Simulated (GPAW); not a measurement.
# Ge K-edge XANES of Ca3GeO (Pm-3m), part 3 of 3

How does the Ge K edge of Ca3GeO (Pm-3m) move when the bonds are compressed or stretched?

GPAW 26.7.0; X-ray absorption from dipole matrix elements to empty bands, plane-wave PAW LDA.

So far. Step 4 (Spectrum with XCH, Ge atom 1): The energy difference (zero at 11116 eV) isn't read as a photon energy: for so heavy an absorber the terms left out (the hole's spin, the functional's error) amount to tens of eV or more. Step 6 (Spectrum with XCH, Ge atom 1): Against the first run the r.m.s. difference is 28 %. A shift of +0.8 eV leaves 14 %. The highest intensity below 24 eV goes from 4.0 eV (2.51) to 4.6 eV (2.60).

## 8. Spectrum with XCH, Ge atom 1

Shorter bonds are expected to push antibonding states and scattering resonances up, and longer ones down; the cell is scaled to test that.

Changed against the first core-hole run: volume scale from 1 to 0.97.

File xas.py:

```python
import numpy as np
from ase import Atoms
from ase.parallel import parprint, paropen
from gpaw import GPAW, PW, FermiDirac, Mixer, MixerDif, setup_paths
from gpaw.test import gen
setup_paths.insert(0, '.')
gen('Ge', name='fch1s', xcname='LDA', corehole=(1, 0, 1), write_xml=True)
from gpaw.mpi import world
world.barrier()

atoms = Atoms('Ge2Ca6O2',
    cell=[[4.68023916, 0, 4.68023916],
     [0, 4.68023916, 4.68023916],
     [-4.68023916, 0, 4.68023916]],
    scaled_positions=[[0, 0, 0],
     [0.5, 0, 0.5],
     [0.5, 0, 0],
     [0, 0, 0.5],
     [0, 0.5, 0],
     [0.5, 0.5, 0.5],
     [0, 0.5, 0.5],
     [0.5, 0.5, 0],
     [0.25, 0.5, 0.75],
     [0.75, 0.5, 0.25]],
    pbc=True)
atoms.calc = calc = GPAW(legacy_gpaw=True, mode=PW(500), xc='LDA', setups={0: 'fch1s'},
    kpts={'size': (4, 4, 4), 'gamma': True}, occupations=FermiDirac(0.1),
    charge=-1, mixer=Mixer(0.1, 5, 50), maxiter=150,
    convergence={'density': 0.0001}, txt='scf.txt')
energy = atoms.get_potential_energy() + calc.get_reference_energy()
ef = calc.get_fermi_level()
out = dict(energy=energy, fermi=ef, forces=atoms.get_forces().tolist())
parprint(f'all-electron energy {energy:.4f} eV, Fermi level {ef:.4f} eV')
ev = np.array([[calc.get_eigenvalues(k, s) for k in range(len(calc.get_ibz_k_points()))] for s in range(calc.get_number_of_spins())])
out['homo'], out['lumo'], out['counts'] = ev[ev < ef].max(), ev[ev > ef].min(), sorted(set((ev < ef).sum((0, 2)).tolist()))
out['filled'] = (ev[:, 0] < ef).sum(1).tolist()

from ase.units import Ha
from gpaw.xas import dipole_matrix_elements
nb = int(calc.get_number_of_electrons() / 2) + 125
top, nb = nb, nb + 8 + nb // 12
nscf = calc.fixed_density(kpts={'size': (4, 4, 4), 'gamma': True}, nbands=nb,
    convergence={'bands': top, 'eigenstates': 1e-5}, maxiter=60, txt='nscf.txt')
cell = atoms.cell.array
ops = [cell.T @ U.T @ np.linalg.inv(cell.T) for U in nscf.wfs.kd.symmetry.op_scc]
E = np.arange(-6, 34, 0.1)
fwhm = np.interp(E, [4, 25], [1.96, 3.5])
Y, X, zero, highest = 0, 0, 1e9, 1e9
for spin in range(nscf.get_number_of_spins()):
    wfs = nscf.wfs
    A = dipole_matrix_elements(wfs.setups[0])
    eps = np.zeros((wfs.kd.nibzkpts, nb))
    d = np.zeros((3, A.shape[1], wfs.kd.nibzkpts, nb), complex)
    for kpt in wfs.kpt_u:
        if kpt.s == spin and 0 in kpt.P_ani:
            eps[kpt.k] = kpt.eps_n * Ha
            d[:, :, kpt.k] = (kpt.weight * wfs.nspins / 2) ** 0.5 * np.inner(A, kpt.P_ani[0])
    world.sum(eps)
    world.sum(d)
    T = np.einsum('amkn,bmkn->abkn', d, d.conj()).real
    T = sum(np.einsum('ai,ijkn,bj->abkn', R, T, R) for R in ops) / len(ops)
    empty = eps > ef
    zero, highest = min(zero, eps[empty].min()), min(highest, eps[:, top - 1].min())
    lines = [(eps, T, empty)] if spin == 0 else lines + [(eps, T, empty)]
for eps, T, empty in lines:
    f = np.einsum('aakn->akn', T).reshape(3, -1)
    x = eps.ravel() - zero
    w = np.interp(x, E, fwhm) / 2.35482
    g = np.exp(-0.5 * ((E[:, None] - x) / w) ** 2) / (w * (2 * np.pi) ** 0.5)
    Y = Y + (f * empty.ravel()) @ g.T
    X = X + (f * ~empty.ravel()) @ g.T
out.update(E=E.round(2).tolist(), xas=Y.tolist(), xes=X.tolist(), zero=zero, valid=highest - zero, nk=len(eps), nb=nb)
for i in range(0, len(E), 10):
    parprint(f'{E[i]:7.2f}', *(f'{v:10.3e}' for v in Y[:, i]))
import json
with paropen('out.json', 'w') as f:
    json.dump(out, f)
```

Run with:

```
$ OMP_NUM_THREADS=1 mpirun -n 2 gpaw python xas.py
```

Numbers of over 12 decimals in the logs are rounded to 6 here.

Output:

```text
Input parameters:
  charge: -1
  convergence: {density: 0.0001}
  kpts: {gamma: True,
         size: (4, 4, 4)}
  maxiter: 150
  mixer: {backend: pulay,
          beta: 0.1,
          method: separate,
          nmaxold: 5,
          weight: 50}
  mode: {ecut: 500.0,
         name: pw}
  occupations: {fixmagmom: False,
                name: fermi-dirac,
                width: 0.1}
  setups: {0: fch1s}

Initialize ...

[...]
*p    :     0.500818
*d    :     0.000000
--------------------------------

Diagonalizing with gridspacing h=0.050

state   all-electron     PAW
-------------------------------
4s:      -0.854104    -0.854489
4p:      -0.499182    -0.499521
*d:                   -0.122195
*f:                   -0.020524
-------------------------------
all-electron energy -217825.8028 eV, Fermi level 7.2731 eV
[...]
32.00  6.167e-08  6.167e-08  6.167e-08
  33.00  6.615e-08  6.615e-08  6.615e-08
[key lines of the parts left out:]
Converged after 81 iterations.
Dipole moment: (0.000000, -0.000000, -0.000000) |e|*Ang
Free energy:    -62.315621
Fermi level: 7.27312
```

Elapsed: 2.7 min, on 2 MPI ranks of Intel Xeon 6975P-C (Granite Rapids), shared host; peak memory 0.42 GiB; 5.5 min of CPU time.

```tsv
E (eV)	first run	this run
-2.0	0.00	0.00
-1.0	0.04	0.03
0.0	0.22	0.21
1.0	0.52	0.49
2.0	0.83	0.75
3.0	1.73	1.55
4.0	2.51	2.52
5.0	1.77	1.96
6.0	1.51	1.45
7.0	1.62	1.71
8.0	0.91	1.18
9.0	0.42	0.52
10.0	0.38	0.40
11.0	0.36	0.39
12.0	0.35	0.36
13.0	0.42	0.39
14.0	0.55	0.50
15.0	0.67	0.63
16.0	0.82	0.77
17.0	1.05	0.97
18.0	1.25	1.19
19.0	1.40	1.37
20.0	1.44	1.48
21.0	1.25	1.40
22.0	0.97	1.13
23.0	0.82	0.90
24.0	0.74	0.80
25.0	0.65	0.73
26.0	0.56	0.63
27.0	0.50	0.55
```

Against the first run the r.m.s. difference is 9 %. The highest intensity below 24 eV goes from 4.0 eV (2.51) to 4.2 eV (2.54).

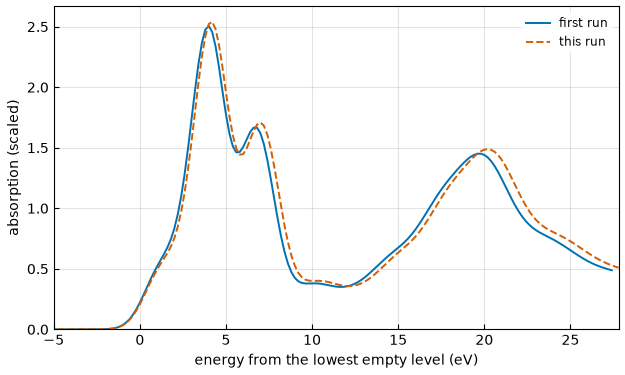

The effect of the change (volume scale from 1 to 0.97).

The photon energy of the zero moves by -0.03 eV.

## 9. Reference energy of the supercell

The cell changes for the next run, so it gets a reference energy of its own.

The cell differs from the one that the last finished run ended in (a 6.619 → 6.881 Å, b 6.619 → 6.881 Å, c 6.619 → 6.881 Å).

File scf.py:

```python
import numpy as np
from ase import Atoms
from ase.parallel import parprint, paropen
from gpaw import GPAW, PW, FermiDirac, Mixer, MixerDif, setup_paths
from gpaw.test import gen
setup_paths.insert(0, '.')
gen('Ge', name='nch1s', xcname='LDA', corehole=(1, 0, 0), write_xml=True)
from gpaw.mpi import world
world.barrier()

atoms = Atoms('Ge2Ca6O2',
    cell=[[4.86578558, 0, 4.86578558],
     [0, 4.86578558, 4.86578558],
     [-4.86578558, 0, 4.86578558]],
    scaled_positions=[[0, 0, 0],
     [0.5, 0, 0.5],
     [0.5, 0, 0],
     [0, 0, 0.5],
     [0, 0.5, 0],
     [0.5, 0.5, 0.5],
     [0, 0.5, 0.5],
     [0.5, 0.5, 0],
     [0.25, 0.5, 0.75],
     [0.75, 0.5, 0.25]],
    pbc=True)
atoms.calc = calc = GPAW(legacy_gpaw=True, mode=PW(500), xc='LDA', setups={0: 'nch1s'},
    kpts={'size': (4, 4, 4), 'gamma': True}, occupations=FermiDirac(0.1),
    charge=0, mixer=Mixer(0.1, 5, 50), maxiter=150,
    convergence={'density': 0.0001}, txt='scf.txt')
energy = atoms.get_potential_energy() + calc.get_reference_energy()
ef = calc.get_fermi_level()
out = dict(energy=energy, fermi=ef, forces=atoms.get_forces().tolist())
parprint(f'all-electron energy {energy:.4f} eV, Fermi level {ef:.4f} eV')
ev = np.array([[calc.get_eigenvalues(k, s) for k in range(len(calc.get_ibz_k_points()))] for s in range(calc.get_number_of_spins())])
out['homo'], out['lumo'], out['counts'] = ev[ev < ef].max(), ev[ev > ef].min(), sorted(set((ev < ef).sum((0, 2)).tolist()))
out['filled'] = (ev[:, 0] < ef).sum(1).tolist()
import json
with paropen('out.json', 'w') as f:
    json.dump(out, f)
```

Run with:

```
$ OMP_NUM_THREADS=1 mpirun -n 2 gpaw python scf.py
```

Output:

```text
Input parameters:
  convergence: {density: 0.0001}
  kpts: {gamma: True,
         size: (4, 4, 4)}
  maxiter: 150
  mixer: {backend: pulay,
          beta: 0.1,
          method: separate,
          nmaxold: 5,
          weight: 50}
  mode: {ecut: 500.0,
         name: pw}
  occupations: {fixmagmom: False,
                name: fermi-dirac,
                width: 0.1}
  setups: {0: nch1s}

Initialize ...

[...]
4s(2) :    -0.438785     1.111852
*s    :     0.561215
4p(2) :    -0.148734     1.010717
*p    :     0.851266
*d    :     0.000000
--------------------------------

Diagonalizing with gridspacing h=0.050

state   all-electron     PAW
-------------------------------
4s:      -0.438785    -0.439067
4p:      -0.148734    -0.148919
*d:                    0.033272
*f:                    0.068661
-------------------------------
all-electron energy -228941.3395 eV, Fermi level 5.5678 eV
[key lines of the parts left out:]
Converged after 23 iterations.
Dipole moment: (-0.000000, -0.000000, -0.000000) |e|*Ang
Free energy:    -51.417765
Fermi level: 5.56779
```

The job ended after 32 s (2 MPI ranks; peak memory 0.29 GiB).

Reference energy: -228941.340 eV with the cores included.

## 10. Spectrum with XCH, Ge atom 1

Shorter bonds are expected to push antibonding states and scattering resonances up, and longer ones down; the cell is scaled to test that.

Changed against the first core-hole run: volume scale from 1 to 1.09.

xas.py, as its differences from that of step 8:

```diff
@@ -11,5 +11,5 @@
 atoms = Atoms('Ge2Ca6O2',
-    cell=[[4.68023916, 0, 4.68023916],
-     [0, 4.68023916, 4.68023916],
-     [-4.68023916, 0, 4.68023916]],
+    cell=[[4.86578558, 0, 4.86578558],
+     [0, 4.86578558, 4.86578558],
+     [-4.86578558, 0, 4.86578558]],
     scaled_positions=[[0, 0, 0],
@@ -39,3 +39,3 @@
 from gpaw.xas import dipole_matrix_elements
-nb = int(calc.get_number_of_electrons() / 2) + 125
+nb = int(calc.get_number_of_electrons() / 2) + 140
 top, nb = nb, nb + 8 + nb // 12
```

Run with:

```
$ OMP_NUM_THREADS=1 mpirun -n 2 gpaw python xas.py
```

Output:

```text
Input parameters:
  charge: -1
  convergence: {density: 0.0001}
  kpts: {gamma: True,
         size: (4, 4, 4)}
  maxiter: 150
  mixer: {backend: pulay,
          beta: 0.1,
          method: separate,
          nmaxold: 5,
          weight: 50}
  mode: {ecut: 500.0,
         name: pw}
  occupations: {fixmagmom: False,
                name: fermi-dirac,
                width: 0.1}
  setups: {0: fch1s}

Initialize ...

[... PAW data sets ...]

Reference energy: -217763.541550  # eV

Spin-paired calculation

[... convergence settings ...]
Symmetries present (total): 48
[...]
iter: 143   -61.313498c  -6.47  -6.02c
iter: 144   -61.313488c  -6.52  -5.77c
[...]
iter: 149   -61.313511c  -6.98  -5.62c
iter: 150   -61.313524c  -7.19  -5.49c

Did not converge!

Here are some tips:

1) Make sure the geometry and spin-state is physically sound.
2) Use less aggressive density mixing.
3) Solve the eigenvalue problem more accurately at each scf-step.
4) Use a smoother distribution function for the occupation numbers.
5) Try adding more empty states.
6) Use enough k-points.
7) Don't let your structure optimization algorithm take too large steps.
8) Solve the Poisson equation more accurately.
9) Better initial guess for the wave functions.

See details here:
```

The job ended after 3.3 min (2 MPI ranks; peak memory 0.28 GiB).

The run stopped without converging, so none of its numbers is a property of the system.

The iterations didn't settle within their limit, so this step gives no result.

## 11. The volumes side by side

```tsv
volume	nearest distance (Å)	shift of the zero (eV)	maximum 1 (eV above own zero)	maximum 2 (eV above own zero)	maximum 3 (eV above own zero)
0.91	3.240	-0.11	4.6	7.6	21.2
0.97	3.309	-0.03	4.2	7.0	20.2
1	3.343	+0.00	4.0	6.8	19.8
```

The curves, each shifted by its zero's change so that they share one photon-energy axis, counted from the zero at V × 1:

```tsv
E (eV)	V × 0.91	V × 0.97	V × 1
-2.0	0.00	0.00	0.00
-1.0	0.04	0.04	0.04
0.0	0.22	0.22	0.22
1.0	0.47	0.50	0.52
2.0	0.66	0.77	0.83
3.0	1.30	1.59	1.73
4.0	2.43	2.52	2.51
5.0	2.28	1.93	1.77
6.0	1.44	1.45	1.51
7.0	1.67	1.70	1.62
8.0	1.63	1.16	0.91
9.0	0.86	0.52	0.42
10.0	0.48	0.40	0.38
11.0	0.45	0.39	0.36
12.0	0.40	0.36	0.35
13.0	0.37	0.39	0.42
14.0	0.42	0.51	0.55
15.0	0.55	0.64	0.67
16.0	0.68	0.77	0.82
17.0	0.83	0.98	1.05
18.0	1.06	1.20	1.25
19.0	1.27	1.37	1.40
20.0	1.45	1.48	1.44
21.0	1.57	1.40	1.25
22.0	1.47	1.12	0.97
23.0	1.19	0.90	0.82
24.0	0.96	0.80	0.74
25.0	0.86	0.73	0.65
26.0	0.79	0.63	0.56
```

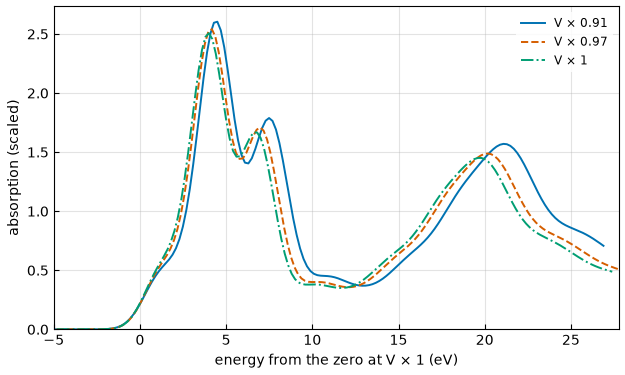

The edge at each volume, on one photon-energy scale.

## 12. Outcome

```
absorber and edge             : Ge K, atom 1 of the ground-state input (counted from 1)
surroundings                  : 12 Ca at 3.34 Å (cuboctahedral, site symmetry m-3m)
highest intensity below 24 eV : 4.0 eV above the zero, height 2.51
```

What this shows: From V × 0.91 to V × 1 the nearest distance grows by 0.103 Å and the zero moves by +0.11 eV. Above their own zero, the maxima move from 4.6 to 4.0 eV, from 7.6 to 6.8 eV and from 21.2 to 19.8 eV. The one highest in energy moves most, in the direction that the rule ΔE·R² ≈ constant for scattering resonances gives. The Ge K edge of atom 1, with 12 Ca at 3.34 Å (cuboctahedral, site symmetry m-3m), has its highest intensity of the first 24 eV at 4.0 eV above the zero, 2.5 times the mean level of the first 20 eV (Gaussian full width 1.96 eV up to 4 eV, rising linearly to 3.5 eV at 25 eV). The script folds with a Gaussian, whereas the core hole's own line is a Lorentzian, so the onset is too steep and the first peak too high. The unit cell's mesh shows no gap over 0.35 eV. That is right for a metallic compound; for a small-gap or correlated insulator it would be the fault of the functional or of the assumed magnetic order, and the hole would be screened too well. The mesh is coarse (0.33 Å⁻¹ between points), so small maxima may be mesh ripples. Lifetime broadening is put in by hand, and intensities beyond about 20 eV depend on it and on the partial waves. The structure is a published determination, not relaxed.

[Banner, clock and machine lines of the logs are left out without a mark of their own.]

[Logs are printed without paths, hosts, clocks, repeated set-up lines and the standing remarks that a program may print on its own settings, such as how far it seeks lower states.]

[Hosts, paths, dates, database ids (printed as entryN), source tags and the programs' standing remarks are cut or masked in the printed files.]

[Lists of maxima count a maximum above −3 eV only where it reaches 4 % of the highest in the window and stands out from its surroundings by 2 % of it (1.5 % where it reaches 55 %); shoulders and weaker maxima are passed over, and of the rest the first, up to two pre-edge ones and the few strongest are named.]
